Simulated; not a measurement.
Au: single-point calculation

Au (Fm-3m, 1 atom in the cell), computed with DFT, r2SCAN, plane waves, PAW, no spin polarisation.

The structure derives from an entry of the Crystallography Open Database.

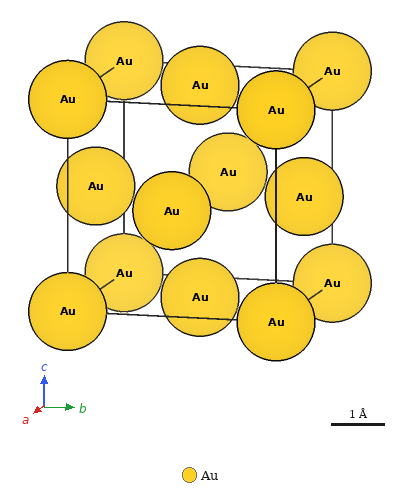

The structure as given in the input (spheres-only view of the cell 4 times as large as that of the calculation, set on its symmetry axes, seen slightly off an axis). An atom can appear more than once, as a periodic image.

The input:
```yaml
crystal:
  lattice:
    - [0.0, 2.0619714121, 2.0619714121]
    - [2.0619714121, 0.0, 2.0619714121]
    - [2.0619714121, 2.0619714121, 0.0]
  atoms:
    - { symbol: Au, position: [0.0, 0.0, 0.0] }
kpoints:
  mp_grid: { grid: [16, 16, 16] }
scf:
  occupations: { method: fermi_dirac, width: 0.05 }
  n_extra_bands: 1
hamiltonian:
  xc: r2scan
  pseudopotentials: { kind: paw }
output:
  forces: true
  stress: true
  eigenvalues: true
  eigenstates:
    nscf_kmesh: { grid: [24, 24, 24] }
    de_dk: true
    e_range: [-14, 14]
  optics:
    e_range: [0, 20]
    de: 0.2
    sigma: 0.1
    bands: { spectra_wanted_up_to: 20 }
    nscf_kmesh: { grid: [24, 24, 24] }
    drude_damping: 0.03
checkpoint:
  write: ck
  write_wavefunctions: false
```

Launched with:
```bash
dft run input.yaml --threads 1 --pin off --max-ram 3072MiB --backend cpu --events-out ev --progress --plain --runs-dir out
```

Log:
```
scf.n_extra_bands = 1 over 10 filled bands (N_el = 19.0): the run solves 11 bands
Engine: dft, x86_64-unknown-linux-gnu
Pseudopotentials: kind: paw
Pseudopotential: Au, paw, valence charge 19, recommended cutoff 500 eV (meta_gga), Au.paw
Functional definition: r2SCAN
  parameter k0 = 0.174
  parameter k1 = 0.065
  parameter a1 = 4.9479
  exchange = r2scan_x(k0 = k0, k1 = k1, a1 = a1)
  correlation = r2scan_c
Crystal: 1 atoms, lattice volume = 17.534 Å³
Basis set: ecut = 500 eV, 459 PW (Γ), exchange–correlation on 96×96×96 points (64 copies of the dense FFT grid, shifted against one another)
Bands: 11, of which v1, the nominal top of the filled ones, is band 10 counted from 1 (9 counted from 0)
Symmetry: 48 space group operations
Space group: Fm-3m (ITA 225), of the structure as read, at distance tolerance 2.6e-5 Å
k-points: 145 of 4096
Non-local potential: Au, projectors of the file, l = 0: 3, l = 1: 2, l = 2: 2, l = 3: 1
PAW form: soft (Blöchl's): semilocal exchange-correlation on the pseudo side does not see the compensation charge
PAW frozen core: Au, regenerated for the run's functional (the file was generated under x = pbe(κ = 0.804, μ = 0.2195149727645171), c = pbe(β = 0.06672455060314922))
PAW one-centre angular grid: Au, 590 points (default); XC on 160 Gauss nodes
Initial density: superposition of atomic densities (neutral atoms: chi_scale 0, normalization atom), corrected by the library's trained network
Initial wavefunctions: pseudopotential atomic-orbital guess
Functional: x = r2scan, c = r2scan; τ floored in thin density (d = 2e-4 eV/Å³)
SCF iter   1: F=—  HF=-13163.516978 eV  |F-HF|=—  |Δ(HF+E_count)|=         —  Δρ=1.48e-2  dr2=3.93e-2  dr2_τ=2.97e-3  ethr=1.77e-3  ⟨swp⟩=4.1  Hψ=8344  notcnv=0
preconditioner: auto → none  [metal: Δε(μ)=0.095 eV  Ē_g=10.278 eV  σ=0.050 eV  W_gap=0.41  n_scr=8 (ndim 8)  ℏωp=29.4 eV  f_vac=0.000  D(μ)=0.24/eV (n_scr^D=0)  sad-step TF]
SCF iter   2: F=—  HF=-13163.508428 eV  |F-HF|=—  |Δ(HF+E_count)|=   8.55e-3  Δρ=5.91e-3  dr2=5.79e-3  dr2_τ=1.06e-3  ethr=2.07e-4  ⟨swp⟩=2.1  Hψ=3010  notcnv=0
SCF iter   3: F=—  HF=-13163.508823 eV  |F-HF|=—  |Δ(HF+E_count)|=   3.95e-4  Δρ=1.46e-3  dr2=2.67e-4  dr2_τ=1.83e-5  ethr=3.05e-5  ⟨swp⟩=2.0  Hψ=2511  notcnv=0
SCF iter   4: F=—  HF=-13163.508966 eV  |F-HF|=—  |Δ(HF+E_count)|=   1.43e-4  Δρ=4.39e-4  dr2=3.29e-5  dr2_τ=2.07e-6  ethr=1.41e-6  ⟨swp⟩=2.0  Hψ=2979  notcnv=0
SCF iter   5: F=—  HF=-13163.508956 eV  |F-HF|=—  |Δ(HF+E_count)|=   1.07e-5  Δρ=4.82e-5  dr2=3.62e-7  dr2_τ=1.07e-8  ethr=1.73e-7  ⟨swp⟩=2.0  Hψ=2357  notcnv=0
SCF iter   6: F=—  HF=-13163.508962 eV  |F-HF|=—  |Δ(HF+E_count)|=   6.45e-6  Δρ=7.73e-6  dr2=8.80e-9  dr2_τ=2.61e-10  ethr=1.90e-9  ⟨swp⟩=2.1  Hψ=2756  notcnv=0
SCF iter   7: F=—  HF=-13163.508962 eV  |F-HF|=—  |Δ(HF+E_count)|=  2.89e-10  Δρ=7.41e-7  dr2=6.59e-11  dr2_τ=1.67e-11  ethr=4.63e-11  ⟨swp⟩=2.1  Hψ=2524  notcnv=0
SCF iter   8: F=-13163.508962 eV  HF=-13163.508962 eV  |F-HF|=1.09e-11  |Δ(HF+E_count)|=  5.46e-12  Δρ=1.21e-7  dr2=2.42e-12  dr2_τ=2.53e-13  ethr=1.00e-12  ⟨swp⟩=5.6  Hψ=7358  notcnv=0
SCF 1 converged in 8 iterations: F = -13163.508962 eV  dr2 = 2.42e-12
  greatest PAW one-centre occupation: 1.003 electrons in one spin orbital (limit 2), on the Au atom at site 0 (counted from 0), in its partial waves of l = 0
```

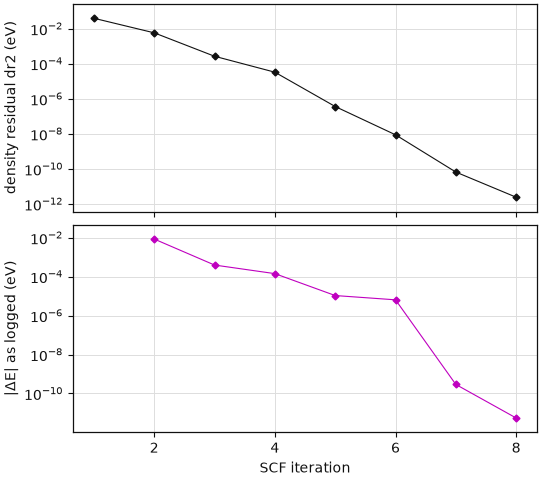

Convergence of the self-consistent field: density residual dr2 and size of the energy change against the SCF iteration. The residual falls at every step.

```
NSCF: frozen V_eff on 413 k-points
Optics k sum: 0 of 413 k-points
Optics k sum: 21 of 413 k-points
Optics k sum: 42 of 413 k-points
Optics k sum: 62 of 413 k-points
Optics k sum: 83 of 413 k-points
Optics k sum: 104 of 413 k-points
Optics k sum: 124 of 413 k-points
Optics k sum: 145 of 413 k-points
Optics k sum: 166 of 413 k-points
Optics k sum: 186 of 413 k-points
Optics k sum: 207 of 413 k-points
Optics k sum: 228 of 413 k-points
Optics k sum: 248 of 413 k-points
Optics k sum: 269 of 413 k-points
Optics k sum: 290 of 413 k-points
Optics k sum: 310 of 413 k-points
Optics k sum: 331 of 413 k-points
Optics k sum: 352 of 413 k-points
Optics k sum: 372 of 413 k-points
Optics k sum: 393 of 413 k-points
Optics k sum: 413 of 413 k-points
Optics k sum: 0 of 413 k-points
Optics k sum: 21 of 413 k-points
Optics k sum: 42 of 413 k-points
Optics k sum: 62 of 413 k-points
Optics k sum: 83 of 413 k-points
Optics k sum: 104 of 413 k-points
Optics k sum: 124 of 413 k-points
Optics k sum: 145 of 413 k-points
Optics k sum: 166 of 413 k-points
Optics k sum: 186 of 413 k-points
Optics k sum: 207 of 413 k-points
Optics k sum: 228 of 413 k-points
Optics k sum: 248 of 413 k-points
Optics k sum: 269 of 413 k-points
Optics k sum: 290 of 413 k-points
Optics k sum: 310 of 413 k-points
Optics k sum: 331 of 413 k-points
Optics k sum: 352 of 413 k-points
Optics k sum: 372 of 413 k-points
Optics k sum: 393 of 413 k-points
Optics k sum: 413 of 413 k-points
Optics k sum: 0 of 413 k-points
Optics k sum: 21 of 413 k-points
Optics k sum: 42 of 413 k-points
Optics k sum: 62 of 413 k-points
Optics k sum: 83 of 413 k-points
Optics k sum: 104 of 413 k-points
Optics k sum: 124 of 413 k-points
Optics k sum: 145 of 413 k-points
Optics k sum: 166 of 413 k-points
Optics k sum: 186 of 413 k-points
Optics k sum: 207 of 413 k-points
Optics k sum: 228 of 413 k-points
Optics k sum: 248 of 413 k-points
Optics k sum: 269 of 413 k-points
Optics k sum: 290 of 413 k-points
Optics k sum: 310 of 413 k-points
Optics k sum: 331 of 413 k-points
Optics k sum: 352 of 413 k-points
Optics k sum: 372 of 413 k-points
Optics k sum: 393 of 413 k-points
Optics k sum: 413 of 413 k-points
NSCF: frozen V_eff on 413 k-points
output.optics: what the bands over the 22 summed would add to eps1, eps2 and the energy-loss function is held between a lower and an upper bound (5 Lanczos steps). eps1, eps2 and their loss function (loss_summed_bands) are given on every row as the summed bands alone make them. Along an axis, on a row where the two bounds hold the loss function to about 1 % of the greater of itself and 0.5 % of |1/eps|, its cell (loss_completed) is given, with the completed eps1 and eps2 that it is formed of (a cell that is left empty reads nan in the table and null in the record). The two bounds hold it so along every axis on all 100 rows up to 20.000 eV. The run works to bound the rows up to 20.000 eV and no higher ones: a peak of the loss function over that energy may be left empty with no warning. To have the run work for it, set output.optics.bands.spectra_wanted_up_to to a higher energy. perfect_screening_sum, loss_f_sum_n_eff and, beside carriers, perfect_screening_limit are those of loss_summed_bands: over the bounded function the two sums would run over rows that are not all bounded, and lack what the bands left out lay past the top of the energy grid. Bounded is said of the bands left out alone, which are those that the basis at basis.ecutwfc holds: it says nothing of that cutoff, of the k-point mesh, of what the sum inside its cells errs by (eps2_relative_error), of the factors of all_electron_strengths, nor of how far the SCF is converged. The bands left out are taken at the k-points, and what their mean over the points' cells stands off that by is in neither bound: the run's estimate of it, which the test of a row counts in, is 0.02 % of |eps| at the most among the values given; where the mean stood off by over 0.5 % the points' spread read 0.1 to 3 times that
SCF converged after 8 iterations
Free energy (F): -13163.508962 eV
Harris-Foulkes:  -13163.508962 eV  (|F-HF|=1.09e-11)
Internal energy: -13163.506882 eV  (E = F + TS)
E sigma→0 (E₀):  -13163.507922 eV
Entropy (-TS):   -0.002080 eV (-2.080 meV/atom)
Fermi energy:    19.670770 eV
--- Per-component energies (eV) ---
  E_band       = -238.555946
  E_kinetic    = 605.256545
  E_local      = -1752.612110  (includes V_loc(G=0)·N_el)
  E_nonlocal   = 75.995124
  E_hartree    = 746.909138
  E_xc         = -217.948247
  E_vxc        = -306.526257  (∫ρ·V_xc dr)
  E_paw        = -9731.299049  (= ΣΔE_a)
  E_vpaw       = -375.403992  (= ΣTr[D̂ρ^β])
  E_aug_tail   = 0.000760  (compensation charges beyond the density's cutoff)
  E_vtau       = 20.915627  (kinetic-family band-sum trace: ∫τ·v_τ [+ j·A + Jᵃ·Aᵃ] dr)
  E_ewald      = -2889.632718
  E_core_change = -0.176324  (= ΣΔE_core)
  E_smearing   = -0.002080  (= −TS)
  E_closure    = 0.000000  (closes the sum)
  Σ components = -13163.508962   (vs F -13163.508962, Δ=0.00e0)
--- Forces (eV/Å), atoms counted from 1 ---
  atom   1  Au     0.00000000     0.00000000     0.00000000
  max |Σ_I F_I| component: 5.34e-32 eV/Å
--- Stress (GPa, compression-positive) ---
        0.029463      -0.000000      -0.000000
        0.000000       0.029463       0.000000
       -0.000000       0.000000       0.029463
  P = ⅓ Tr σ = 0.0295 GPa (0.295 kbar)
--- Band table (eV; the first three rows and the last of 145) ---
  k-point 0: bands = ["-87.8256", "-38.5979", "-38.5979", "-38.5979", "9.9374", "14.9075", "14.9075", "14.9075", "16.3653", "16.3653", "34.8935"]
  k-point 1: bands = ["-87.8251", "-38.6059", "-38.5991", "-38.5991", "10.0758", "14.8655", "14.9540", "14.9540", "16.3453", "16.3453", "35.0453"]
  k-point 2: bands = ["-87.8239", "-38.6288", "-38.6026", "-38.6026", "10.4757", "14.7665", "15.0694", "15.0694", "16.3116", "16.3116", "35.2678"]
  k-point 144: bands = ["-87.8106", "-38.7384", "-38.7384", "-38.6799", "13.7187", "14.4881", "14.4881", "16.2471", "17.8833", "24.5141", "26.2410"]
--- Fermi surface from the table of eigenstates, both spin states counted (twice the sheets' area in a run without spin) ---
  How far the three rows differ hints at the mesh's error and does not bound it.
  reading                E - E_F (eV)   area (Å⁻²)  resistivity times mean free path along x, y, z (Ω·m²), under one mean free path over the surface
  by tetrahedra                0.0931       35.944  8.5053e-16  8.5053e-16  8.5053e-16
  by the states' slopes        0.0703       35.703  8.5626e-16  8.5626e-16  8.5626e-16
  on every second point        0.1281       36.080  8.4733e-16  8.4733e-16  8.4733e-16
```

Results in brief:

| quantity | value |
| --- | --- |
| outcome | converged |
| space group (tolerance 0.01 Å) | Fm-3m (225) |
| electrons treated | 19 |
| free energy | −13163.5090 eV |
| Fermi energy | 19.671 eV |
| pressure | 0.03 GPa |
| largest force (length of the vector) | under 0.001 eV/Å |
| hardware | 1 thread of Intel Xeon (Sapphire Rapids), 32 GiB of memory available, shared host |
| wall time | 1.7 min |
| peak memory | 1 GiB |

Notes:

Settings chosen away from the usual ones: scf.n_extra_bands = 1. The program warns: the optical spectrum is taken on partly filled bands. Spin–orbit coupling is left out, which matters for Au.
